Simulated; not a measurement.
**Run report: BC₃, single-point calculation**

BC₃ (Pm-3m, 4 atoms in the cell), computed with DFT PBE, scalar-relativistic, plane waves, PAW, no spin polarisation.

The structure was made by swapping elements on the sites of another compound; it need not be a known phase. It belongs to a series of runs on one base structure; here: In replaced by B, lengths x 0.906, a random strain and shift of atoms within the space group. Figures and captions count atoms from 1; the log counts them from 0 in places.

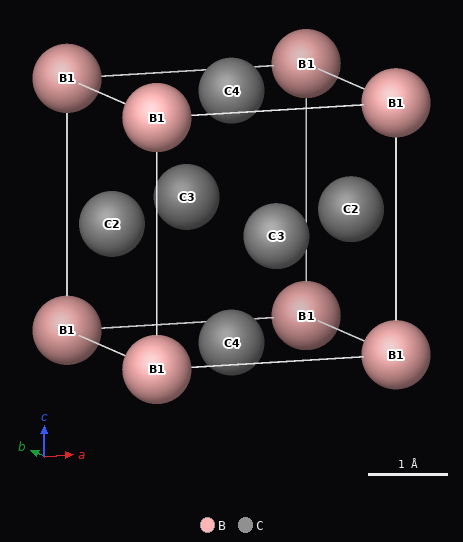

Fig. 1: The input geometry (ball-and-stick view of the cell of the calculation, seen slightly off an axis; atoms are numbered from 1 in the order of the input).

**The input**
```yaml
crystal:
  lattice:
    - [3.2330718005, 0.0, 0.0]
    - [0.0, 3.2330718005, 0.0]
    - [0.0, 0.0, 3.2330718005]
  atoms:
    - { symbol: B, position: [0.0, 0.0, 0.0] }
    - { symbol: C, position: [0.0, 0.5, 0.5] }
    - { symbol: C, position: [0.5, 0.0, 0.5] }
    - { symbol: C, position: [0.5, 0.5, 0.0] }
basis:
  ecutwfc: 420
kpoints:
  mp_grid: { grid: [14, 14, 14] }
hamiltonian:
  xc: pbe
scf:
  occupations: { method: gaussian, width: 0.1 }
output:
  forces: true
  stress: true
  eigenvalues: true
```

Hardware: 1 thread of an x86-64 CPU, shared host.

Launch command:
```bash
dft run input.yaml --threads 1 --pin off --max-ram 1331MiB --backend cpu --events-out ev --progress --plain --runs-dir out
```

**Output**
```
Engine: dft, x86_64-unknown-linux-gnu
Pseudopotentials: kind: paw
Pseudopotential: B, paw, valence charge 3, recommended cutoff 420 eV (normal), B.paw
Pseudopotential: C, paw, valence charge 4, recommended cutoff 420 eV (normal), C.paw
Functional definition: PBE
  parameter kappa = 0.804
  parameter beta = 0.06672455060314922
  exchange = pbe_x(kappa = kappa, mu = beta*pi^2/3)
  correlation = pbe_c(beta = beta)
Crystal: 4 atoms, lattice volume = 33.795 Å³
Basis set: ecut = 420 eV, 691 PW (Γ), exchange–correlation on 48×48×48 points (8 copies of the dense FFT grid, shifted against one another)
Bands: 12, of which v1, the nominal top of the filled ones, is band 8 counted from 1 (7 counted from 0)
Symmetry: 48 space group operations
Space group: Pm-3m (ITA 221), of the structure as read, at distance tolerance 3.2e-5 Å
k-points: 120 of 2744
Non-local potential: B, projectors of the file, l = 0: 2, l = 1: 2, l = 2: 1
Non-local potential: C, projectors of the file, l = 0: 2, l = 1: 2, l = 2: 1
PAW form: soft (Blöchl's): semilocal exchange-correlation on the pseudo side does not see the compensation charge
PAW one-centre angular grid: B, 110 points (default); XC on 64 Gauss nodes
PAW one-centre angular grid: C, 110 points (default); XC on 64 Gauss nodes
Initial density: superposition of atomic densities (neutral atoms: chi_scale 0, normalization atom), corrected by the library's trained network
Initial wavefunctions: pseudopotential atomic-orbital guess
Functional: x = pbe(κ = 0.804, μ = 0.2195149727645171), c = pbe(β = 0.06672455060314922)
SCF iter   1: F=—  HF=-892.977002 eV  |F-HF|=—  |Δ(HF+E_count)|=         —  Δρ=4.15e-3  dr2=4.73e-3  ethr=1.77e-3  ⟨swp⟩=4.5  Hψ=7205  notcnv=0
preconditioner: auto → none  [metal: Δε(μ)=0.018 eV  Ē_g=8.852 eV  σ=0.100 eV  W_gap=0.10  n_scr=6 (ndim 8)  ℏωp=24.7 eV  f_vac=0.000  D(μ)=1.43/eV (n_scr^D=18)  sad-step TF]
SCF iter   2: F=—  HF=-892.975465 eV  |F-HF|=—  |Δ(HF+E_count)|=   1.54e-3  Δρ=2.36e-3  dr2=1.66e-3  ethr=3.16e-5  ⟨swp⟩=1.0  Hψ=2400  notcnv=0
SCF iter   3: F=—  HF=-892.975291 eV  |F-HF|=—  |Δ(HF+E_count)|=   1.74e-4  Δρ=1.52e-4  dr2=4.89e-6  ethr=1.11e-5  ⟨swp⟩=2.3  Hψ=2064  notcnv=0
SCF iter   4: F=—  HF=-892.975282 eV  |F-HF|=—  |Δ(HF+E_count)|=   9.15e-6  Δρ=4.94e-5  dr2=1.09e-6  ethr=3.26e-8  ⟨swp⟩=2.0  Hψ=2253  notcnv=0
iter 5 did not close the SCF: its close was put off for the readings that it lacked (scf_convergence_deferred on its scf_iter line)
SCF iter   5: F=-892.975281 eV  HF=-892.975282 eV  |F-HF|=3.23e-9  |Δ(HF+E_count)|=   1.65e-7  Δρ=9.70e-6  dr2=2.01e-8  ethr=7.26e-9  ⟨swp⟩=2.6  Hψ=2183  notcnv=0
SCF iter   6: F=-892.975282 eV  HF=-892.975282 eV  |F-HF|=8.12e-10  |Δ(HF+E_count)|=   1.27e-9  Δρ=1.75e-6  dr2=1.36e-9  ethr=1.34e-10  ⟨swp⟩=1.7  Hψ=4540  notcnv=0
SCF 1 converged in 6 iterations: F = -892.975282 eV  dr2 = 1.36e-9
  greatest PAW one-centre occupation: 0.757 electrons in one spin orbital (limit 2), on the C atom at site 1 (counted from 0), in its partial waves of l = 0
```

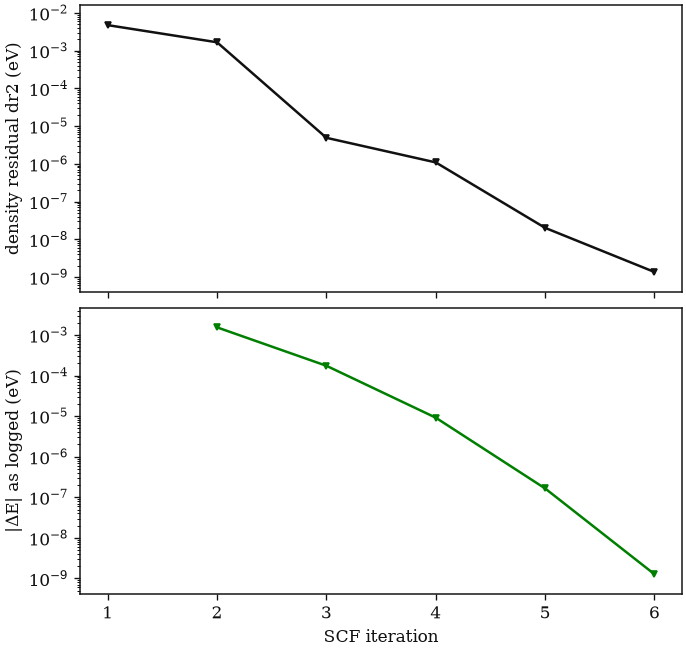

Fig. 2: Convergence of the self-consistent field: density residual dr2 and size of the energy change against the SCF iteration. The residual falls at every step.

```
SCF converged after 6 iterations
Free energy (F): -892.975282 eV
Harris-Foulkes:  -892.975282 eV  (|F-HF|=8.12e-10)
Internal energy: -892.968212 eV  (E = F + TS)
E sigma→0 (E₀):  -892.971747 eV
Entropy (-TS):   -0.007070 eV (-1.767 meV/atom)
Fermi energy:    8.483934 eV
--- Per-component energies (eV) ---
  E_band       = 30.208081
  E_kinetic    = 263.107369
  E_local      = -168.962702  (includes V_loc(G=0)·N_el)
  E_nonlocal   = 98.709363
  E_hartree    = 26.760600
  E_xc         = -165.173923
  E_vxc        = -202.146579  (∫ρ·V_xc dr)
  E_paw        = -369.321256  (= ΣΔE_a)
  E_vpaw       = -14.020607  (= ΣTr[D̂ρ^β])
  E_aug_tail   = -0.000000  (compensation charges beyond the density's cutoff)
  E_ewald      = -578.087661
  E_smearing   = -0.007070  (= −TS)
  E_closure    = -0.000000  (closes the sum)
  Σ components = -892.975282   (vs F -892.975282, Δ=0.00e0)
--- Forces (eV/Å), atoms counted from 1 ---
  atom   1  B     -0.00000000    -0.00000000     0.00000000
  atom   2  C      0.00000000    -0.00000000     0.00000000
  atom   3  C      0.00000000    -0.00000000    -0.00000000
  atom   4  C      0.00000000    -0.00000000     0.00000000
  max |Σ_I F_I| component: 9.17e-30 eV/Å
--- Stress (GPa, compression-positive) ---
      -23.735968       0.000000       0.000000
       -0.000000     -23.735968       0.000000
       -0.000000       0.000000     -23.735968
  P = ⅓ Tr σ = -23.7360 GPa (-237.360 kbar)
--- Band table (eV; the first three rows and the last of 120) ---
  k-point 0: bands = ["-8.1940", "2.5332", "2.5332", "2.8913", "2.8913", "2.8913", "6.9250", "10.4044", "10.4044", "10.4044", "11.6959", "11.6959"]
  k-point 1: bands = ["-8.1338", "1.4612", "2.5655", "2.9536", "2.9536", "3.8159", "7.1597", "10.2786", "10.3182", "10.3182", "11.5635", "11.6224"]
  k-point 2: bands = ["-7.9533", "0.1981", "2.6595", "3.1381", "3.1381", "4.6251", "7.8640", "9.9324", "9.9717", "9.9717", "11.1971", "11.5394"]
  k-point 119: bands = ["-0.7171", "-0.7171", "-0.7171", "1.0764", "1.2336", "1.2336", "1.2336", "3.8644", "13.8201", "13.8201", "13.8201", "13.9014"]
```

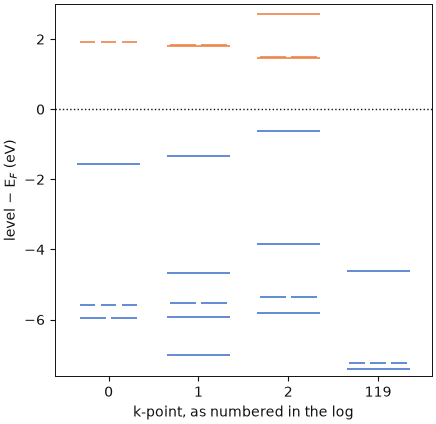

Fig. 3: Kohn–Sham levels near the Fermi level (dotted) at the few k-points that the log prints; levels within 0.02 eV of each other stand side by side. The system is metallic on the full mesh.

**Key numbers**

```json
{"quantity": "outcome", "value": "converged"}
{"quantity": "space group (tolerance 0.01 Å)", "value": "Pm-3m (221)"}
{"quantity": "electrons treated", "value": "15"}
{"quantity": "free energy", "value": "−892.9753 eV"}
{"quantity": "Fermi energy", "value": "8.484 eV"}
{"quantity": "gap on the k-point mesh", "value": "none (metallic)"}
{"quantity": "pressure", "value": "−23.74 GPa"}
{"quantity": "largest force (length of the vector)", "value": "under 0.001 eV/Å"}
{"quantity": "wall time", "value": "1.3 s"}
{"quantity": "peak memory", "value": "0.34 GiB"}
```

**Remarks**

The cell is under a tension of 24 GPa at this level, so it is not at its equilibrium volume.
